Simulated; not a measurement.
# Mo$_{12}$CO (slab): what the fields show

Input file:

```
crystal:
  lattice:
    - [5.4740406976, 0.0, 0.0]
    - [-1.8246802325, 5.1609750636, 0.0]
    - [0.0, 0.0, 22.3082144184]
  atoms:
    - { symbol: Mo, position: [0.25, 0.25, 0.1793061482] }
    - { symbol: Mo, position: [0.25, 0.75, 0.1793061482] }
    - { symbol: Mo, position: [0.75, 0.25, 0.1793061482] }
    - { symbol: Mo, position: [0.75, 0.75, 0.1793061482] }
    - { symbol: Mo, position: [0.0, 0.0, 0.2758696768] }
    - { symbol: Mo, position: [0.0, 0.5, 0.2758696768] }
    - { symbol: Mo, position: [0.5, 0.0, 0.2758696768] }
    - { symbol: Mo, position: [0.5, 0.5, 0.2758696768] }
    - { symbol: Mo, position: [0.25, 0.25, 0.3724284814] }
    - { symbol: Mo, position: [0.25, 0.75, 0.3724284814] }
    - { symbol: Mo, position: [0.75, 0.25, 0.3724284814] }
    - { symbol: Mo, position: [0.75, 0.75, 0.3724284814] }
    - { symbol: C, position: [0.75, 0.75, 0.4719433936] }
    - { symbol: O, position: [0.9272655641, 0.9272655641, 0.485401669] }
basis:
  ecutwfc: 420
kpoints:
  mp_grid: { grid: [5, 5, 1] }
hamiltonian:
  xc: pbe
scf:
  occupations: { method: gaussian, width: 0.1 }
output:
  forces: true
  eigenvalues: true
  write_density: true
  write_potential: true
  elf: true
  volumetric_format: npy
efield:
  axis: 3
  dipole_correction: true
  ramp_width: 0.04
```

Command:

```sh
dft run input.yaml --threads 4 --pin off --max-ram 12288MiB --backend cpu --events-out ev --progress --plain --runs-dir out
```

Not relaxed (largest force 1.4 eV/Å); computed without spin polarisation.

Computed with an electronic-structure code, DFT PBE, scalar-relativistic, plane waves, PAW.

In a PAW calculation such maps are meaningful between the atoms, not at the nuclei.

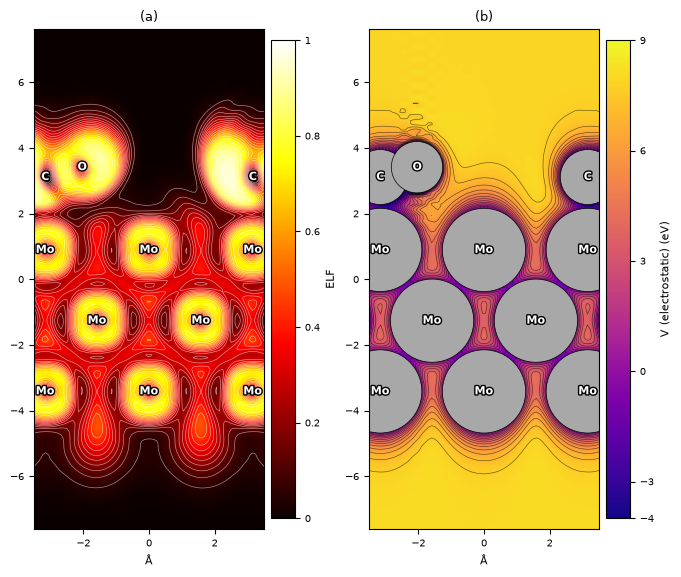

Figure 1. (a) ELF; (b) electrostatic potential energy of an electron on the (11̄0) plane of the calculation cell, a cut from vacuum to vacuum. Grey discs cover the atomic cores in the potential map.

Read the bonding off the picture.

The section cuts through Mo, C and O sites. C–O (1.16 Å): the ELF peaks at about 0.85 between the atoms. Mo–C (2.22 Å): the ELF peaks at about 0.80 in the valence shell of C, 0.6 Å from its nucleus, and drops to about 0.25 between the two atoms. Mo–Mo (2.67 Å): the ELF is about 0.30 at the midpoint. Mo–O (2.76 Å): the ELF is about 0.15 at the midpoint: no localised pair shows between them. The features right at Mo lie inside the PAW spheres, where the map follows smoothed inner orbitals and isn't to be read closely. Outside the cores the potential energy rises away from the atoms and is highest in the vacuum; its zero is arbitrary.

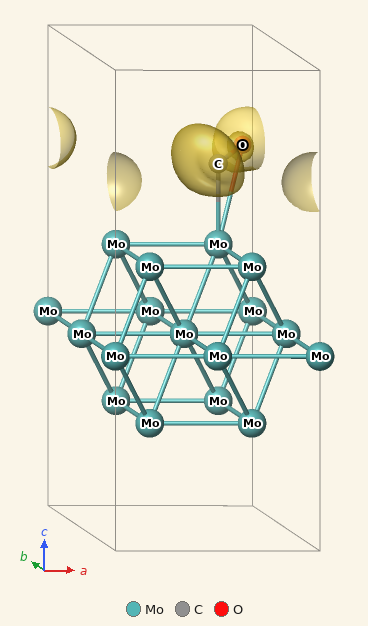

Figure 2. Isosurface of the ELF at 0.7 (yellow), seen at an oblique angle. Core shells and regions of very low density are left out. Sticks mark near contacts.

Describe the localisation domains.

At this value the surface marks out one region on O in which the atom's valence shell and bonds are merged and one lobe on C, pointing away from the bonds (lone pairs), counted in one cell of 14 atoms. Counts are for one cell; the picture repeats the cell along the surface.

Metal or insulator at this level of theory?

It is metallic or semimetallic at this level of theory: no gap opens.

Time and hardware: the PBE single point behind this (14 atoms in its input) took 15 s (wall time) on 4 threads of Intel Xeon Platinum 8488C (Sapphire Rapids), with a peak memory of 1.8 GiB. The host was shared, so the time is rough. The program was a development build.
